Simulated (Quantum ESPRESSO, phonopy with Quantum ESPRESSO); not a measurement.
The system is GdP, space group Fm-3m.

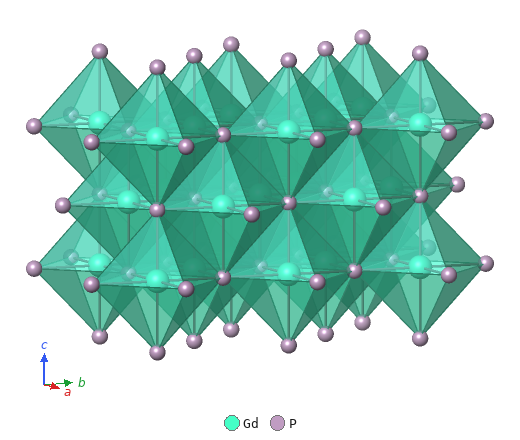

The structure (gadolinium teal, phosphorus pink). 1×2×1 conventional cells are drawn. Some periodic images of atoms are drawn too.

```
Gd P
1.0
    -2.82309    0.00000    2.82309
     0.00000    2.82309    2.82309
    -2.82309    2.82309    0.00000
Gd P
1 1
Direct
  0.00000 0.00000 0.00000
  0.50000 0.50000 0.50000
```

Level of theory: DFT PBEsol, scalar-relativistic, plane waves, PseudoDojo norm-conserving, 4f in core pseudopotentials, in Quantum ESPRESSO 7.5. Run with cutoff 44 Ry, 10×10×10 k-mesh, Marzari-Vanderbilt occupations, smearing width 0.02 Ry, 2×2×2 q-mesh, acoustic sum rule “simple”. The files freeze the 4f shell of Gd into the core, so its moment is left out.

Phonopy on the run's constants, 17x17x17 mesh, Gaussian sigma 2.4 cm-1.

**Question.** What does the calculation give for the phonon density of states against wavenumber?

The top quarter of the spectrum is 96 % motion of P, the lightest element. The phonon density of states (Gd) has its highest peak at 104 cm⁻¹.

The phonon density of states has structure finer than the step of the table below, so its rows give means over 20 cm⁻¹, whole bins alone (the curve runs from -10 to 327 cm⁻¹). Peaks (cm⁻¹: height): Gd 104.4: 0.0967; P 246.4: 0.113, 276.0: 0.0546.

Phonon density of states against wavenumber; means over each step; values in 1/cm⁻¹/cell:

| wavenumber (cm⁻¹) | Gd | P |
| --- | --- | --- |
| 0 | 2.4e-5 | 5.3e-6 |
| 20 | 2.5e-4 | 4.7e-5 |
| 40 | 0.00112 | 1.9e-4 |
| 60 | 0.00385 | 5.1e-4 |
| 80 | 0.0120 | 0.00104 |
| 100 | 0.0650 | 0.00239 |
| 120 | 0.0318 | 0.00112 |
| 140 | 0.0237 | 5.2e-4 |
| 160 | 0.00634 | 8.3e-5 |
| 180 | 5.4e-6 | 0 |
| 200 | 0 | 0 |
| 220 | 6.2e-6 | 4.0e-5 |
| 240 | 0.00264 | 0.0490 |
| 260 | 0.00225 | 0.0513 |
| 280 | 9.4e-4 | 0.0354 |
| 300 | 7.1e-5 | 0.00831 |

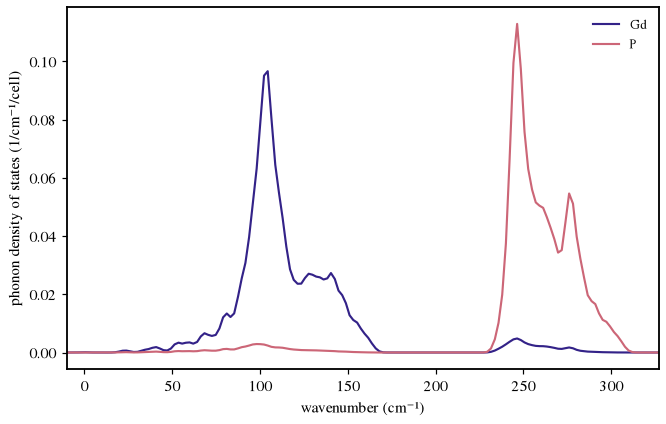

Phonon density of states, plotted against wavenumber.

Measured cost of this study's runs, whether or not they are used above (PBEsol, GdP, 2 atoms, k-mesh 10×10×10, cutoff 44 Ry), on shared hosts:

| program | run | q-mesh | hardware | wall time |
| --- | --- | --- | --- | --- |
| Quantum ESPRESSO's pw.x | SCF | – | 4 MPI ranks of Arm Neoverse V1 | 6.2 s |
| Quantum ESPRESSO's ph.x | phonons by linear response | 2×2×2 | 4 MPI ranks of Arm Neoverse V1 | 4 min |
| Quantum ESPRESSO's matdyn.x | phonon dispersion | 2×2×2 | 1 thread of Arm Neoverse V1 | 0.46 s |

Each time is that of one step. Some steps read the files of earlier runs, which need not all be listed here.

[Host names and launcher messages were left out of these logs when they were recorded.]

[Logs are printed without paths, hosts, clocks, repeated set-up lines and the standing remarks that a program may print on its own settings, such as how far it seeks lower states.]

[Hosts, paths, dates, database ids (printed as entryN), source tags and the programs' standing remarks are cut or masked in the printed files.]
